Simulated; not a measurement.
# CHN (singlet): correlated methods under varied settings

Aim: run CHN (singlet) at one geometry under a spread of methods and options, and see what each costs and gives.

Method: the settings change from run to run; program: unnamed code, Gaussian basis.

13 further runs of the same task are left out: 5 that didn't finish, 8 set aside as unsound or not needed. Runs told in other sessions of the task aren't counted.

## 1. The geometry

The geometry is a PBE0/def2-TZVP stationary point (not a proven minimum).

3 atoms, charge 0, spin multiplicity 1.

Atoms are counted from 1 here; the program's logs count them from 0.

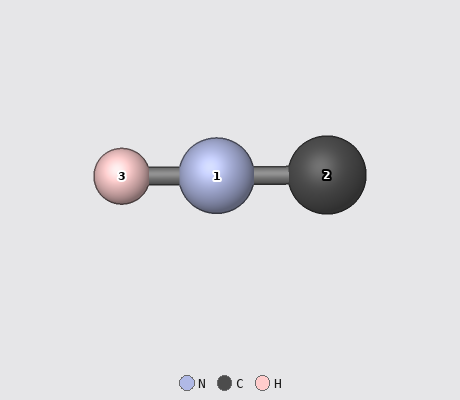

The structure; nitrogen light blue, carbon dark grey, hydrogen pink; atoms are numbered from 1 in the order of the file.

## 2. MP2 on RHF/6-31G*

File in.yaml:

```yaml
crystal:
  periodic: [false, false, false]
  atoms:
    - {symbol: N, position_ang: [0.000000, 0.000000, 0.055493]}
    - {symbol: C, position_ang: [0.000000, 0.000000, -1.107975]}
    - {symbol: H, position_ang: [0.000000, 0.000000, 1.052482]}
basis:
  gaussian: {orbitals: "6-31G*"}
magnetization: {spin_polarized: false}
correlation: {method: mp2, electrons: outside_noble_gas}
```

Started as:

```console
> dft run in.yaml --threads 1 --pin off --events-out ev --progress --plain --max-ram 2393MiB
```

What it wrote:

```text
Functional definition: HF
  name "HF"
  cite "Fock, Z. Phys. 61, 126 (1930) doi:10.1007/BF01340294"
  parent pbe
  exchange = exact_x
  correlation = 0
314 factors; integrals over basis functions are off by at most 5.0e-4 eV
mean field evaluation 1: about -2525.9224 eV, gradient 1.9e1 eV
mean field evaluation 2: about -2525.9246 eV, gradient 1.9e1 eV
mean field evaluation 4: about -2526.6917 eV, gradient 3.0e0 eV
mean field evaluation 8: about -2526.7128 eV, gradient 7.3e-5 eV
mean field -2526.71284524 eV, -92.8549843950 hartree, gradient 2.2e-6 eV, S^2 0.000000; 0 other end points of the search recorded, 0 dependent functions left out
2 core orbitals not correlated: weight in the atoms' cores, before any rotation towards them, 1.000 or more for the frozen orbitals, at most 0.000 for the correlated occupied ones
reference -2526.71284524 eV, -92.8549843950 hartree; 5, 5 occupied and 25, 25 virtual orbitals, 314 factors
second order -7.33152916 eV of doubles, -0.00000000 eV of singles
Total energy: -2534.04437440 eV, -93.1244131223 hartree
```

Wall time 0.12 s (1 thread of Arm Neoverse V1, shared host).

## 3. CCSD(T) on UHF/6-31G

Changes to in.yaml since step 2:

```diff
@@ -7,4 +7,4 @@
 basis:
-  gaussian: {orbitals: "6-31G*"}
-magnetization: {spin_polarized: false}
-correlation: {method: mp2, electrons: outside_noble_gas}
+  gaussian: {orbitals: 6-31G}
+magnetization: {spin_polarized: true, initial_magnetization: 0}
+correlation: {method: ccsd_t, electrons: outside_noble_gas}
```

The command is unchanged.

What it wrote:

```text
Functional definition: HF
  name "HF"
  cite "Fock, Z. Phys. 61, 126 (1930) doi:10.1007/BF01340294"
  parent pbe
  exchange = exact_x
  correlation = 0
291 factors; integrals over basis functions are off by at most 2.0e-4 eV
mean field evaluation 1: about -2524.9288 eV, gradient 1.2e1 eV
mean field evaluation 2: about -2524.9374 eV, gradient 1.2e1 eV
mean field evaluation 4: about -2525.5947 eV, gradient 2.0e0 eV
mean field evaluation 8: about -2525.6155 eV, gradient 5.2e-3 eV
mean field evaluation 16: about -2525.6060 eV, gradient 2.7e-1 eV
mean field -2525.61548916 eV, -92.8146573029 hartree, gradient 9.9e-7 eV, S^2 0.000000; 0 other end points of the search recorded, 0 dependent functions left out
2 core orbitals not correlated: weight in the atoms' cores, before any rotation towards them, 1.000 or more for the frozen orbitals, at most 0.000 for the correlated occupied ones
reference -2525.61548916 eV, -92.8146573029 hartree; 5, 5 occupied and 13, 13 virtual orbitals, 291 factors
second order -5.14911622 eV of doubles, -0.00000000 eV of singles
cycle   1  -5.04489527 eV  change    1.0e-1 eV  update   8.8e-2
cycle   2  -5.28109487 eV  change   -2.4e-1 eV  update   2.6e-2
cycle   3  -5.35317153 eV  change   -7.2e-2 eV  update   1.3e-2
cycle   4  -5.35565381 eV  change   -2.5e-3 eV  update   2.9e-3
cycle   5  -5.35691295 eV  change   -1.3e-3 eV  update   9.8e-4
cycle   6  -5.35656724 eV  change    3.5e-4 eV  update   2.6e-4
cycle   7  -5.35658733 eV  change   -2.0e-5 eV  update   8.0e-5
cycle   8  -5.35657838 eV  change    9.0e-6 eV  update   2.9e-5
cycle   9  -5.35656729 eV  change    1.1e-5 eV  update   5.8e-6
perturbative correction -0.21299524 eV, -0.0078274308 hartree
Total energy: -2531.18505169 eV, -93.0193349508 hartree
```

Wall time 0.33 s (1 thread of Arm Neoverse V1, shared host).

From the report: ⟨S²⟩ of the determinant 0.000 (pure singlet: 0.00); correlation -5.5696 eV; T1 0.020; largest double amplitude 0.09.

## 4. BCCD(T) on RHF/STO-3G

File in.yaml:

```yaml
crystal:
  periodic: [false, false, false]
  atoms:
    - {symbol: N, position_ang: [0.000000, 0.000000, 0.055493]}
    - {symbol: C, position_ang: [0.000000, 0.000000, -1.107975]}
    - {symbol: H, position_ang: [0.000000, 0.000000, 1.052482]}
basis:
  gaussian: {orbitals: STO-3G}
magnetization: {spin_polarized: false}
correlation: {method: bccd_t, electrons: valence, diis_vectors: 4}
output: {forces: true}
```

The command is unchanged.

What it wrote:

```text
Functional definition: HF
  name "HF"
  cite "Fock, Z. Phys. 61, 126 (1930) doi:10.1007/BF01340294"
  parent pbe
  exchange = exact_x
  correlation = 0
144 factors; integrals over basis functions are off by at most 2.7e-5 eV
mean field evaluation 1: about -2493.5990 eV, gradient 6.3e0 eV
mean field evaluation 2: about -2493.6071 eV, gradient 6.2e0 eV
mean field evaluation 4: about -2493.7612 eV, gradient 6.3e-1 eV
mean field evaluation 8: about -2493.7626 eV, gradient 6.9e-7 eV
mean field -2493.76257587 eV, -91.6440843304 hartree, gradient 4.4e-6 eV, S^2 0.000000; 0 other end points of the search recorded, 0 dependent functions left out
2 core orbitals not correlated: weight in the atoms' cores, before any rotation towards them, 1.000 or more for the frozen orbitals, at most 0.000 for the correlated occupied ones
reference -2493.76257587 eV, -91.6440843304 hartree; 5, 5 occupied and 4, 4 virtual orbitals, 144 factors
second order -3.43558203 eV of doubles, -0.00000000 eV of singles
cycle   1  -3.42629524 eV  change    9.3e-3 eV  update   8.8e-2
cycle   2  -3.62424770 eV  change   -2.0e-1 eV  update   3.7e-2
cycle   3  -3.70771668 eV  change   -8.3e-2 eV  update   1.4e-2
cycle   4  -3.71117626 eV  change   -3.5e-3 eV  update   3.1e-3
cycle   5  -3.71219919 eV  change   -1.0e-3 eV  update   8.6e-4
cycle   6  -3.71191413 eV  change    2.9e-4 eV  update   2.1e-4
cycle   7  -3.71176956 eV  change    1.4e-4 eV  update   8.1e-5
cycle   8  -3.71179411 eV  change   -2.5e-5 eV  update   2.5e-5
cycle   9  -3.71177029 eV  change    2.4e-5 eV  update   5.2e-6
cycle  10  -3.71177089 eV  change   -6.1e-7 eV  update   1.7e-6
perturbative correction -0.17740415 eV, -0.0065194822 hartree
the calculation of the forces begins
mean field evaluation 16: about -2493.7596 eV, gradient 1.6e-1 eV
Total energy: -2497.65175092 eV, -91.7870088770 hartree
Atom 0 at     0.000000     0.000000     0.055493 Å, force    -0.000000    -0.000000     3.899847 eV/Å
Atom 1 at     0.000000     0.000000    -1.107975 Å, force    -0.000000    -0.000000    -6.238295 eV/Å
Atom 2 at     0.000000     0.000000     1.052482 Å, force    -0.000000    -0.000000     2.338448 eV/Å
Dipole moment:    -0.000000    -0.000000     0.575318 e Å
```

Run time: 0.18 s. Hardware: 1 thread of Arm Neoverse V1, shared host.

From the report: correlation -3.8892 eV; largest double amplitude 0.11.

## 5. CCSD on RHF/def2-SVPD

Changes to in.yaml since step 4:

```diff
@@ -7,5 +7,5 @@
 basis:
-  gaussian: {orbitals: STO-3G}
+  gaussian: {orbitals: def2-SVPD}
 magnetization: {spin_polarized: false}
-correlation: {method: bccd_t, electrons: valence, diis_vectors: 4}
-output: {forces: true}
+correlation: {method: ccsd, electrons: outside_noble_gas, diis_vectors: 1}
+scf: {omitted_lower_state_checks: [cluster_reference]}
```

Launched as before.

What it wrote:

```text
Functional definition: HF
  name "HF"
  cite "Fock, Z. Phys. 61, 126 (1930) doi:10.1007/BF01340294"
  parent pbe
  exchange = exact_x
  correlation = 0
these checks for a lower state are left out or cut short: cluster_reference
479 factors; integrals over basis functions are off by at most 7.8e-4 eV
mean field evaluation 1: about -2524.0966 eV, gradient 1.8e1 eV
mean field evaluation 2: about -2524.0988 eV, gradient 1.8e1 eV
mean field evaluation 4: about -2524.8973 eV, gradient 2.9e0 eV
mean field evaluation 8: about -2524.9189 eV, gradient 7.2e-5 eV
mean field -2524.91885458 eV, -92.7890564544 hartree, gradient 2.0e-6 eV, S^2 0.000000; 0 other end points of the search recorded, 0 dependent functions left out
2 core orbitals not correlated: weight in the atoms' cores, before any rotation towards them, 1.000 or more for the frozen orbitals, at most 0.000 for the correlated occupied ones
reference -2524.91885458 eV, -92.7890564544 hartree; 5, 5 occupied and 41, 41 virtual orbitals, 479 factors
second order -7.69587615 eV of doubles, -0.00000000 eV of singles
cycle   1  -7.72556086 eV  change   -3.0e-2 eV  update   7.9e-2
cycle   2  -7.97998606 eV  change   -2.5e-1 eV  update   2.5e-2
cycle   3  -8.00580533 eV  change   -2.6e-2 eV  update   1.3e-2
cycle   4  -8.04255942 eV  change   -3.7e-2 eV  update   5.6e-3
cycle   5  -8.04491092 eV  change   -2.4e-3 eV  update   2.9e-3
cycle   6  -8.04974770 eV  change   -4.8e-3 eV  update   1.1e-3
cycle   7  -8.04965253 eV  change    9.5e-5 eV  update   6.5e-4
cycle   8  -8.05078431 eV  change   -1.1e-3 eV  update   3.3e-4
cycle   9  -8.05084488 eV  change   -6.1e-5 eV  update   1.8e-4
cycle  10  -8.05107303 eV  change   -2.3e-4 eV  update   6.2e-5
cycle  11  -8.05104459 eV  change    2.8e-5 eV  update   3.5e-5
cycle  12  -8.05108661 eV  change   -4.2e-5 eV  update   1.9e-5
cycle  13  -8.05108632 eV  change    2.9e-7 eV  update   1.1e-5
cycle  14  -8.05109782 eV  change   -1.2e-5 eV  update   3.4e-6
Total energy: -2532.96995241 eV, -93.0849288422 hartree
Checks for a lower state left out: cluster_reference
```

It took 0.45 s on 1 thread of Arm Neoverse V1, shared host.

From the report: correlation -8.0511 eV; T1 0.017; largest double amplitude 0.06.

## 6. BCCD on UHF/6-31G*

File in.yaml:

```yaml
crystal:
  periodic: [false, false, false]
  atoms:
    - {symbol: N, position_ang: [0.000000, 0.000000, 0.055493]}
    - {symbol: C, position_ang: [0.000000, 0.000000, -1.107975]}
    - {symbol: H, position_ang: [0.000000, 0.000000, 1.052482]}
basis:
  gaussian: {orbitals: "6-31G*", fitting: {mean_field: def2-universal-jkfit}}
magnetization: {spin_polarized: true, initial_magnetization: 0}
correlation: {method: bccd, electrons: valence, diis_vectors: 4}
```

Launched as before.

What it wrote:

```text
Functional definition: HF
  name "HF"
  cite "Fock, Z. Phys. 61, 126 (1930) doi:10.1007/BF01340294"
  parent pbe
  exchange = exact_x
  correlation = 0
170 factors; integrals over basis functions are off by at most 1.1e-1 eV
mean field evaluation 1: about -2525.9234 eV, gradient 1.3e1 eV
mean field evaluation 2: about -2526.5659 eV, gradient 5.7e0 eV
mean field evaluation 4: about -2526.7103 eV, gradient 3.9e-1 eV
mean field evaluation 8: about -2525.9234 eV, gradient 1.3e1 eV
mean field -2526.71144657 eV, -92.8549329948 hartree, gradient 1.8e-6 eV, S^2 0.000000; 0 other end points of the search recorded, 0 dependent functions left out
2 core orbitals not correlated: weight in the atoms' cores, before any rotation towards them, 1.000 or more for the frozen orbitals, at most 0.000 for the correlated occupied ones
reference -2526.71144657 eV, -92.8549329948 hartree; 5, 5 occupied and 25, 25 virtual orbitals, 170 factors
second order -7.33284550 eV of doubles, -0.00000000 eV of singles
cycle   1  -7.37317564 eV  change   -4.0e-2 eV  update   8.0e-2
cycle   2  -7.59942602 eV  change   -2.3e-1 eV  update   2.9e-2
cycle   3  -7.67036754 eV  change   -7.1e-2 eV  update   1.5e-2
cycle   4  -7.67410345 eV  change   -3.7e-3 eV  update   4.4e-3
cycle   5  -7.67257844 eV  change    1.5e-3 eV  update   1.4e-3
cycle   6  -7.67240684 eV  change    1.7e-4 eV  update   3.7e-4
cycle   7  -7.67229215 eV  change    1.1e-4 eV  update   1.4e-4
cycle   8  -7.67233878 eV  change   -4.7e-5 eV  update   4.6e-5
cycle   9  -7.67230873 eV  change    3.0e-5 eV  update   1.3e-5
cycle  10  -7.67231723 eV  change   -8.5e-6 eV  update   3.9e-6
Total energy: -2534.38376380 eV, -93.1368854525 hartree
```

It took 0.42 s on 1 thread of Arm Neoverse V1, shared host.

From the report: ⟨S²⟩ of the determinant 0.000 (pure singlet: 0.00); correlation -7.6723 eV; largest double amplitude 0.08.

(Part 1 of 2 ends here.)
